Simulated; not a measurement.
# AlSiH5 (singlet): wave-function methods side by side at distance Al1–H4 along a hydrogen transfer = 2.046 Å, cc-pVDZ

How much of the correlation energy of AlSiH5 (singlet) does each wave-function method recover here?

Program: an electronic-structure code, Gaussian basis. Level of theory: cc-pVDZ, core rule «outside noble gas», up to 10 orbitals frozen. These are calculated values, not measurements.

The runs, in order: UHF; CCSD(T) on RHF; CCSD(T) on UHF; BCCD(T) on RHF; CISD; CCSDT(Q) on RHF; CCSDT(Q) on UHF; CASSCF and MRCISD+Q, 2 electrons in 2 orbitals; CASSCF and NEVPT2, 2 electrons in 2 orbitals; CASSCF and MRCISD+Q, 8 electrons in 8 orbitals; CASSCF and NEVPT2, 8 electrons in 8 orbitals.

6 further runs of the same task are left out: 5 that didn't finish, 1 set aside as unsound or not needed.

## (1) The system

The geometry derives from fragments relaxed apart (PBE0/def2-TZVP) and kept rigid, so it is no stationary point. A hydrogen atom is moved between rigid fragments.

7 atoms, charge 0, spin multiplicity 1.

Atoms are counted from 1 here; the program's logs count them from 0.

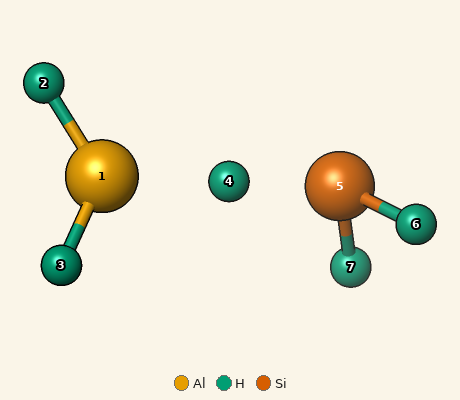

The structure; aluminium amber, hydrogen teal, silicon orange; atoms are numbered from 1 in the order of the file.

In the tables R marks a restricted determinant and U an unrestricted one; 'frontier' is the active space of 8 electrons in 8 orbitals; 'pair' is the active space of 2 electrons in 2 orbitals; energies count from the table's Hartree-Fock row.

## (2) UHF

in.yaml reads:

```yaml
crystal:
  periodic: [false, false, false]
  atoms:
    - {symbol: Al, position_ang: [-1.946808, 0.029322, 0.000000]}
    - {symbol: H, position_ang: [-2.739731, 1.402706, 0.000000]}
    - {symbol: H, position_ang: [-2.739732, -1.344062, 0.000000]}
    - {symbol: H, position_ang: [0.099192, 0.029322, 0.000000]}
    - {symbol: Si, position_ang: [1.884192, 0.029322, 0.000000]}
    - {symbol: H, position_ang: [2.496372, -0.844962, 1.090012]}
    - {symbol: H, position_ang: [2.496372, -0.844962, -1.090012]}
basis:
  gaussian: {orbitals: cc-pVDZ}
magnetization: {spin_polarized: true, initial_magnetization: 0}
hamiltonian: {xc: hf}
output: {orbitals: {seedname: orbitals}}
```

The run is started by

```sh
dft run in.yaml --threads 1 --pin off --events-out ev --progress --plain --max-ram 2393MiB
```

What it wrote:

```text
Functional definition: HF
  name "HF"
  cite "Fock, Z. Phys. 61, 126 (1930) doi:10.1007/BF01340294"
  parent pbe
  exchange = exact_x
  correlation = 0
579 factors; integrals over basis functions are off by at most 1.5e-3 eV
mean field evaluation 1: about -14519.0882 eV, gradient 9.3e0 eV
mean field evaluation 2: about -14519.0902 eV, gradient 9.3e0 eV
mean field evaluation 4: about -14520.3261 eV, gradient 9.0e-1 eV
mean field evaluation 8: about -14520.3429 eV, gradient 2.1e-3 eV
mean field evaluation 16: about -14520.5610 eV, gradient 1.3e-2 eV
mean field evaluation 32: about -14520.5610 eV, gradient 1.3e-5 eV
mean field evaluation 64: about -14517.8213 eV, gradient 7.5e0 eV
mean field evaluation 96: about -14520.3429 eV, gradient 6.3e-4 eV
mean field -14520.56098901 eV, -533.6207739563 hartree, gradient 2.4e-5 eV, S^2 0.635711; 3 other end points of the search recorded, 0 dependent functions left out
reference -14520.56098901 eV, -533.6207739563 hartree; 16, 16 occupied and 45, 45 virtual orbitals, 579 factors
Total energy: -14520.56098901 eV, -533.6207739563 hartree
```

Run time: 0.84 s. Hardware: 1 thread of AMD EPYC 9R45, shared host.

From the report: ⟨S²⟩ of the determinant 0.636 (pure singlet: 0.00). The determinant is far from a pure spin state, so its energy mixes those of several spin states (harmless only where they are near-degenerate, as at dissociation).

The unrestricted solution breaks the spin symmetry, so the restricted determinant is unstable here.

## (3) CCSD(T) on RHF

in.yaml: that of step 2 with these lines changed.

```diff
@@ -12,4 +12,3 @@
   gaussian: {orbitals: cc-pVDZ}
-magnetization: {spin_polarized: true, initial_magnetization: 0}
-hamiltonian: {xc: hf}
-output: {orbitals: {seedname: orbitals}}
+magnetization: {spin_polarized: false}
+correlation: {method: ccsd_t, electrons: outside_noble_gas}
```

Launched as before.

What it wrote, cut to the lines that bear on the results:

```text
Functional definition: HF
  name "HF"
  cite "Fock, Z. Phys. 61, 126 (1930) doi:10.1007/BF01340294"
  parent pbe
[...]
579 factors; integrals over basis functions are off by at most 1.5e-3 eV
[...]
mean field -14520.34285909 eV, -533.6127578296 hartree, gradient 2.2e-6 eV, S^2 0.000000; 1 other end points of the search recorded, 0 dependent functions left out; unrestricted orbitals would lower it
10 core orbitals not correlated: weight in the atoms' cores, before any rotation towards them, 1.000 or more for the frozen orbitals, at most 0.000 for the correlated occupied ones
reference -14520.34285909 eV, -533.6127578296 hartree; 6, 6 occupied and 45, 45 virtual orbitals, 579 factors
second order -4.87945641 eV of doubles, -0.00000000 eV of singles
cycle   1  -5.82817646 eV  change   -9.5e-1 eV  update   8.8e-2
[...]
cycle  14  -6.25690601 eV  change   -2.4e-6 eV  update   1.7e-6
perturbative correction -0.17240518 eV, -0.0063357736 hartree
Total energy: -14526.77217028 eV, -533.8490306581 hartree
```

It took 0.63 s on 1 thread of AMD EPYC 9R45, shared host.

From the report: correlation -6.4293 eV; T1 0.023; largest double amplitude 0.14.

## (4) CCSD(T) on UHF

in.yaml: that of step 3 with these lines changed.

```diff
@@ -12,3 +12,3 @@
   gaussian: {orbitals: cc-pVDZ}
-magnetization: {spin_polarized: false}
+magnetization: {spin_polarized: true, initial_magnetization: 0}
 correlation: {method: ccsd_t, electrons: outside_noble_gas}
```

Same command.

What it wrote, cut to the lines that bear on the results:

```text
Functional definition: HF
  name "HF"
  cite "Fock, Z. Phys. 61, 126 (1930) doi:10.1007/BF01340294"
  parent pbe
[...]
579 factors; integrals over basis functions are off by at most 1.5e-3 eV
[...]
mean field -14520.56098901 eV, -533.6207739563 hartree, gradient 1.8e-6 eV, S^2 0.635710; 10 other end points of the search recorded, 0 dependent functions left out
determinant -14520.56098901 eV, -533.6207739563 hartree, with singles and doubles -14526.51072890 eV, -533.8394228646 hartree
determinant -14519.09459339 eV, -533.5668849112 hartree, with singles and doubles -14524.80170835 eV, -533.7766175178 hartree
determinant -14518.97724854 eV, -533.5625725675 hartree, with singles and doubles -14525.13693532 eV, -533.7889368815 hartree
determinant -14520.34285909 eV, -533.6127578296 hartree, with singles and doubles -14526.59910147 eV, -533.8426704964 hartree
10 core orbitals not correlated: weight in the atoms' cores, before any rotation towards them, 1.000 or more for the frozen orbitals, at most 0.000 for the correlated occupied ones
reference -14520.56098901 eV, -533.6207739563 hartree; 6, 6 occupied and 45, 45 virtual orbitals, 579 factors
second order -4.48889853 eV of doubles, -0.00000000 eV of singles
cycle   1  -5.95202300 eV  change   -2.3e-3 eV  update   8.9e-3
[...]
cycle  14  -5.98979650 eV  change    5.3e-6 eV  update   2.9e-6
perturbative correction -0.17697749 eV, -0.0065038027 hartree
Total energy: -14526.72776299 eV, -533.8473987202 hartree
```

Wall time 3.7 s (1 thread of AMD EPYC 9R45, shared host).

From the report: ⟨S²⟩ of the determinant 0.636 (pure singlet: 0.00); correlation -6.1668 eV; T1 0.073; largest double amplitude 0.14. The determinant is far from a pure spin state, so its energy mixes those of several spin states (harmless only where they are near-degenerate, as at dissociation).

## (5) BCCD(T) on RHF

in.yaml: that of step 4 with these lines changed.

```diff
@@ -12,3 +12,3 @@
   gaussian: {orbitals: cc-pVDZ}
-magnetization: {spin_polarized: true, initial_magnetization: 0}
-correlation: {method: ccsd_t, electrons: outside_noble_gas}
+magnetization: {spin_polarized: false}
+correlation: {method: bccd_t, electrons: outside_noble_gas}
```

The command is unchanged.

What it wrote, cut to the lines that bear on the results:

```text
Functional definition: HF
  name "HF"
  cite "Fock, Z. Phys. 61, 126 (1930) doi:10.1007/BF01340294"
  parent pbe
[...]
579 factors; integrals over basis functions are off by at most 1.5e-3 eV
[...]
mean field -14520.34285909 eV, -533.6127578296 hartree, gradient 2.2e-6 eV, S^2 0.000000; 1 other end points of the search recorded, 0 dependent functions left out; unrestricted orbitals would lower it
10 core orbitals not correlated: weight in the atoms' cores, before any rotation towards them, 1.000 or more for the frozen orbitals, at most 0.000 for the correlated occupied ones
reference -14520.34285909 eV, -533.6127578296 hartree; 6, 6 occupied and 45, 45 virtual orbitals, 579 factors
second order -4.87945641 eV of doubles, -0.00000000 eV of singles
cycle   1  -5.84440651 eV  change   -9.6e-1 eV  update   8.8e-2
[...]
cycle  14  -6.24792407 eV  change   -3.2e-6 eV  update   1.8e-6
perturbative correction -0.18148599 eV, -0.0066694872 hartree
Total energy: -14526.77226915 eV, -533.8490342913 hartree
```

Run time: 0.75 s. Hardware: 1 thread of AMD EPYC 9R45, shared host.

From the report: correlation -6.4294 eV; largest double amplitude 0.14.

## (6) CISD

in.yaml: that of step 5 with these lines changed.

```diff
@@ -12,3 +12,2 @@
   gaussian: {orbitals: cc-pVDZ}
-magnetization: {spin_polarized: false}
-correlation: {method: bccd_t, electrons: outside_noble_gas}
+correlation: {active_space: {ras: {orbitals: [6, 0, 45], electrons: 12, max_holes: 2, max_particles: 2}, fixed_orbitals: true}}
```

The command is unchanged.

What it wrote:

```text
Functional definition: HF
  name "HF"
  cite "Fock, Z. Phys. 61, 126 (1930) doi:10.1007/BF01340294"
  parent pbe
  exchange = exact_x
  correlation = 0
579 factors; integrals over basis functions are off by at most 1.5e-3 eV
mean field evaluation 1: about -14519.0882 eV, gradient 1.3e1 eV
mean field evaluation 2: about -14519.0902 eV, gradient 1.3e1 eV
mean field evaluation 4: about -14520.3261 eV, gradient 1.3e0 eV
mean field evaluation 8: about -14520.3429 eV, gradient 1.8e-3 eV
mean field evaluation 16: about -14520.3428 eV, gradient 1.1e-1 eV
mean field -14520.34285909 eV, -533.6127578296 hartree, gradient 2.2e-6 eV, S^2 0.000000; 1 other end points of the search recorded, 0 dependent functions left out
reference -14520.34285909 eV, -533.6127578296 hartree; 16, 16 occupied and 45, 45 virtual orbitals, 579 factors
state -14525.96457855 eV, -533.8193522094 hartree
Total energy: -14525.96457855 eV, -533.8193522094 hartree
```

It took 1.1 s on 1 thread of AMD EPYC 9R45, shared host.

From the report: 53,881 determinants.

## (7) CCSDT(Q) on RHF

in.yaml: that of step 6 with these lines changed.

```diff
@@ -12,2 +12,3 @@
   gaussian: {orbitals: cc-pVDZ}
-correlation: {active_space: {ras: {orbitals: [6, 0, 45], electrons: 12, max_holes: 2, max_particles: 2}, fixed_orbitals: true}}
+magnetization: {spin_polarized: false}
+correlation: {method: ccsdt_q, electrons: outside_noble_gas}
```

Launched as before.

What it wrote, cut to the lines that bear on the results:

```text
Functional definition: HF
  name "HF"
  cite "Fock, Z. Phys. 61, 126 (1930) doi:10.1007/BF01340294"
  parent pbe
[...]
1161 factors; integrals over basis functions are off by at most 2.2e-7 eV
[...]
mean field -14520.34291375 eV, -533.6127598382 hartree, gradient 2.2e-6 eV, S^2 0.000000; 1 other end points of the search recorded, 0 dependent functions left out; unrestricted orbitals would lower it
10 core orbitals not correlated: weight in the atoms' cores, before any rotation towards them, 1.000 or more for the frozen orbitals, at most 0.000 for the correlated occupied ones
reference -14520.34291375 eV, -533.6127598382 hartree; 6, 6 occupied and 45, 45 virtual orbitals, 1161 factors
second order -4.87954872 eV of doubles, -0.00000000 eV of singles
cycle   1  -5.82818910 eV  change   -9.5e-1 eV  update   9.5e-2
[...]
cycle  18  -6.47635112 eV  change    7.8e-8 eV  update   9.6e-7
perturbative correction -0.01079698 eV, -0.0003967817 hartree
Total energy: -14526.83006185 eV, -533.8511581338 hartree
```

Wall time 9.5 s (1 thread of AMD EPYC 9R45, shared host); peak memory 0.38 GiB.

From the report: correlation -6.4871 eV; T1 0.028; largest double amplitude 0.19.

(Continued in part 2 of 2.)
